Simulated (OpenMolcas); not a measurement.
## Multiconfigurational calculation, with input and output: V³⁺

- system: V³⁺, among 6 point charges of −1.43 e at 1.72 Å, octahedron (Oh), whose field is part of the energies.
- method: state-averaged SS-CASPT2, IPEA shift 0.25, imaginary shift 0.1 hartree, closed shells 3s 3p correlated, active space 2 electrons in the shell 3d, basis ANO-RCC-VDZP, DKH2 scalar Hamiltonian, spin-orbit coupling by RASSI with atomic mean-field integrals (OpenMolcas)

### Input
```
&GATEWAY
Coord
1

V 0.0 0.0 0.0
Basis=ANO-RCC-VDZP
Group=XYZ
NoMove
AngMom=0.0 0.0 0.0
AMFI
XField
3 Angstrom 0
1.720000 0.000000 0.000000 -1.430000
0.000000 1.720000 0.000000 -1.430000
0.000000 0.000000 1.720000 -1.430000
&SEWARD
&RASSCF
FileOrb=start.orb
Symmetry=1
Spin=3
nActEl=2 0 0
Inactive=3 6
Ras2=5 0
CIRoot=10 10 1
SDav=10
CIMx=300
Iter=120 100
PrWF=0.3
OrbListing=Nothing
MaxOrb=0
>>> COPY $Project.JobIph JOB001
&RASSCF
FileOrb=start.orb
Symmetry=1
Spin=1
nActEl=2 0 0
Inactive=3 6
Ras2=5 0
CIRoot=15 15 1
SDav=15
CIMx=300
Iter=120 100
PrWF=0.3
OrbListing=Nothing
MaxOrb=0
>>> COPY $Project.JobIph JOB002
&RASSI
NrOfJobIphs=2 10 15
1 2 3 4 5 6 7 8 9 10
1 2 3 4 5 6 7 8 9 10 11 12 13 14 15
IphNames
JOB001
JOB002
EJob
SpinOrbit
DIPRint=1.0
SOCoupling=1000.0
Subsets=2
Property=9
'ANGMOM' 1 'ANGMOM' 2 'ANGMOM' 3 'MLTPL  1' 1 'MLTPL  1' 2 'MLTPL  1' 3
'AMFI' 1 'AMFI' 2 'AMFI' 3
SOProperty=3
'ANGMOM' 1 'ANGMOM' 2 'ANGMOM' 3
>>> COPY JOB001 $Project.JobIph
&CASPT2
Multistate=10 1 2 3 4 5 6 7 8 9 10
NoMult
Frozen=2 3
IPEA=0.25
Imaginary=0.1
MaxIter=60
WThr=0.0 0.3 0.05
PrWF=0.5
NoMix
>>> COPY JOB002 $Project.JobIph
&CASPT2
Multistate=15 1 2 3 4 5 6 7 8 9 10 11 12 13 14 15
NoMult
Frozen=2 3
IPEA=0.25
Imaginary=0.1
MaxIter=60
WThr=0.0 0.3 0.05
PrWF=0.5
NoMix
```

The file start.orb holds starting orbitals from an earlier step. A driver script formed the levels outside the program, from RASSI's spin-orbit matrix and the CASPT2 energies (for multi-state variants, the effective Hamiltonian), averaged over the components of each term or state. The log and the time are those of the CASPT2 step.

Launched with:
```bash
OMP_NUM_THREADS=1 MOLCAS_MEM=1689 MOLCAS_PROJECT=a pymolcas a.inp > a.log  # once for each step of the input, in one work folder
```

### Log (extracts)
```
--- CASPT2 ---
Orbital specifications:
      -----------------------

      Symmetry species                           1   2
                                                ag  au
      Frozen orbitals                            2   3
      Inactive orbitals                          1   3
      Active orbitals                            5   0
      Secondary orbitals                         7  13
      Deleted orbitals                           0   0
      Number of basis functions                 15  19
Type of calculation                        SS-CASPT2
      Fock operator                              state-specific
      IPEA shift                                 0.25
      Real shift                                 0.00
      Imaginary shift                            0.10
      The input orbitals will be transformed to quasi-canonical
Reference energy:        -954.3294035015
      E2 (Non-variational):      -0.2140041225
      Shift correction:          -0.0001005846
      E2 (Variational):          -0.2141047071
      Total energy:            -954.5435082086
      Residual norm:              0.0000004693
      Reference weight:           0.96023
      Contributions to the CASPT2 correlation energy
      Active & Virtual Only:         -0.0048150271
      One Inactive Excited:          -0.0726422975
      Two Inactive Excited:          -0.1365467979
Reference energy:        -954.3294035015
      E2 (Non-variational):      -0.2126446907
      Shift correction:          -0.0000942061
      E2 (Variational):          -0.2127388968
      Total energy:            -954.5421423983
      Residual norm:              0.0000004521
      Reference weight:           0.96099
      Contributions to the CASPT2 correlation energy
      Active & Virtual Only:         -0.0046226140
      One Inactive Excited:          -0.0717963339
      Two Inactive Excited:          -0.1362257429
::    CASPT2 Root  1     Total energy:   -954.54350821
::    CASPT2 Root  2     Total energy:   -954.54214240
::    CASPT2 Root  3     Total energy:   -954.54214329
::    CASPT2 Root  4     Total energy:   -954.50828660
::    CASPT2 Root  5     Total energy:   -954.50828652
::    CASPT2 Root  6     Total energy:   -954.50695264
::    CASPT2 Root  7     Total energy:   -954.46617073
::    CASPT2 Root  8     Total energy:   -954.45215025
::    CASPT2 Root  9     Total energy:   -954.45215026
::    CASPT2 Root 10     Total energy:   -954.45173561
--- CASPT2 ---
Orbital specifications:
      -----------------------

      Symmetry species                           1   2
                                                ag  au
      Frozen orbitals                            2   3
      Inactive orbitals                          1   3
      Active orbitals                            5   0
      Secondary orbitals                         7  13
      Deleted orbitals                           0   0
      Number of basis functions                 15  19
Type of calculation                        SS-CASPT2
      Fock operator                              state-specific
      IPEA shift                                 0.25
      Real shift                                 0.00
      Imaginary shift                            0.10
      The input orbitals will be transformed to quasi-canonical
Reference energy:        -954.2631889238
      E2 (Non-variational):      -0.2248857255
      Shift correction:          -0.0001377252
      E2 (Variational):          -0.2250234507
      Total energy:            -954.4882123744
      Residual norm:              0.0000003667
      Reference weight:           0.95587
      Contributions to the CASPT2 correlation energy
      Active & Virtual Only:         -0.0097827565
      One Inactive Excited:          -0.0731684517
      Two Inactive Excited:          -0.1419345172
Reference energy:        -954.2631889238
      E2 (Non-variational):      -0.2246865256
      Shift correction:          -0.0001396167
      E2 (Variational):          -0.2248261423
      Total energy:            -954.4880150661
      Residual norm:              0.0000005135
      Reference weight:           0.95600
      Contributions to the CASPT2 correlation energy
      Active & Virtual Only:         -0.0097175059
      One Inactive Excited:          -0.0730521259
      Two Inactive Excited:          -0.1419168937
::    CASPT2 Root  1     Total energy:   -954.48821237
::    CASPT2 Root  2     Total energy:   -954.48801507
::    CASPT2 Root  3     Total energy:   -954.48804328
::    CASPT2 Root  4     Total energy:   -954.48325747
::    CASPT2 Root  5     Total energy:   -954.48327601
::    CASPT2 Root  6     Total energy:   -954.43630379
::    CASPT2 Root  7     Total energy:   -954.43627779
::    CASPT2 Root  8     Total energy:   -954.43629109
::    CASPT2 Root  9     Total energy:   -954.43483921
::    CASPT2 Root 10     Total energy:   -954.42092392
::    CASPT2 Root 11     Total energy:   -954.42082954
::    CASPT2 Root 12     Total energy:   -954.42082926
::    CASPT2 Root 13     Total energy:   -954.39369345
::    CASPT2 Root 14     Total energy:   -954.39369971
::    CASPT2 Root 15     Total energy:   -954.30224271
```

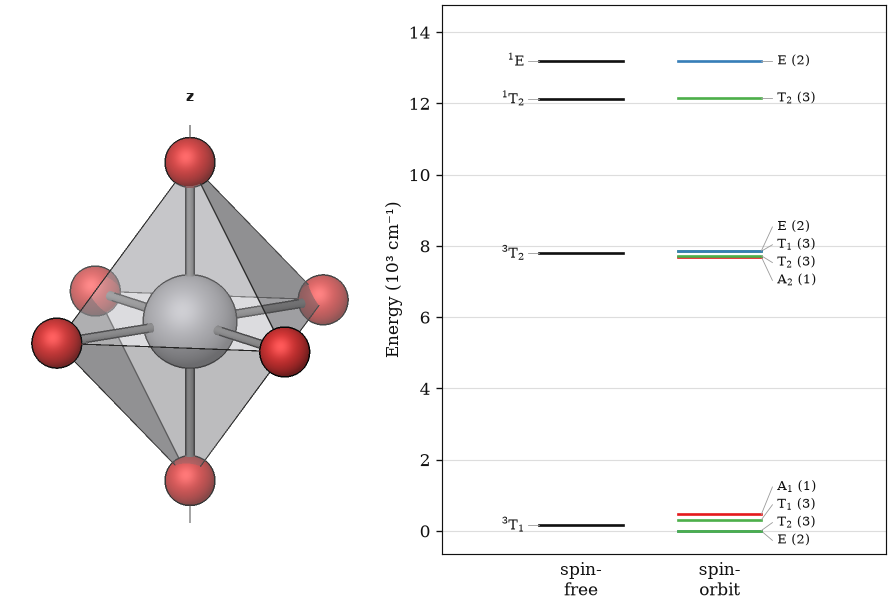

**Figure 1.** V³⁺ (3d²) among 6 point charges of −1.43 e at 1.72 Å, arranged as: octahedron (Oh), with its levels. Labels give the representation in O, Td, D4 or D3 as the site allows (double group for half-integer spin) where it could be assigned and, in brackets, the degeneracy; spin-free states, where drawn, share the zero of the spin-orbit levels. The ground level is E, doubly degenerate, 100 % from states of spin multiplicity 3. Its principal g values are all close to zero. The next level lies at 11 cm⁻¹ (T₂). The lowest spin-free state is ³T₁, from the free-ion F term; of the same spin there follows at 7,630 cm⁻¹ (³T₂) above it.

### Key numbers

- outcome: converged; degenerate states are split by up to 300 cm⁻¹
- energy of the lowest spin-free term: −954.54260 hartree
- energy of the lowest spin-orbit level: −954.54337 hartree
- CASPT2 correlation energy: −0.2132 hartree
- largest spread among components of a term: 299.8 cm⁻¹
- lowest reference weight: 0.946
- hardware: 1 thread of Arm Neoverse V1, 24 GiB of memory available, shared host
- wall time: 1.8 s

### Remarks

The components of ³T1, which symmetry makes degenerate, are split by 300 cm⁻¹ in CASPT2, and those of 2 more by over 50 cm⁻¹. This is an artefact; the levels of such states rest on averages and are uncertain by about as much. Caveats: point charges lack covalency, field too small at true ligand charges.
